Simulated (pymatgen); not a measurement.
# Two forms of Ca₂P₂H₄O₉ told apart by their powder lines

Ca₂P₂H₄O₉ is shown here in two structures: triclinic P1̄ with a = 6.691 Å, b = 7.365 Å, c = 8.287 Å, α = 85.0°, β = 77.0° and γ = 72.7°, and monoclinic P2₁/c with a = 6.749 Å, b = 9.243 Å, c = 12.669 Å and β = 106.0°. Both are simulations from the crystal structure: Cu Kα radiation (1.5418 Å), from 2° to 30°, kinematic theory, the atoms at rest. Lines under 1 % of the strongest are left out.

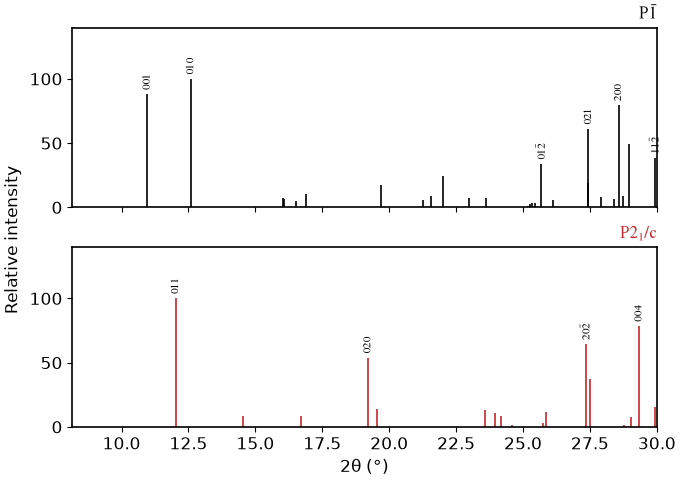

A line at 10.96° (88 %) points to P1̄: P2₁/c has none within 0.6° of it. Both take about 11.2 Å³ an atom, so the density would hardly tell them apart. The simulation doesn't tell which of the two is stable.

Run times and hardware (pymatgen, X-ray powder pattern, Ca2P2H4O9): 2 runs, 1.4 s each, on 1 thread of Arm Neoverse V1, shared host.
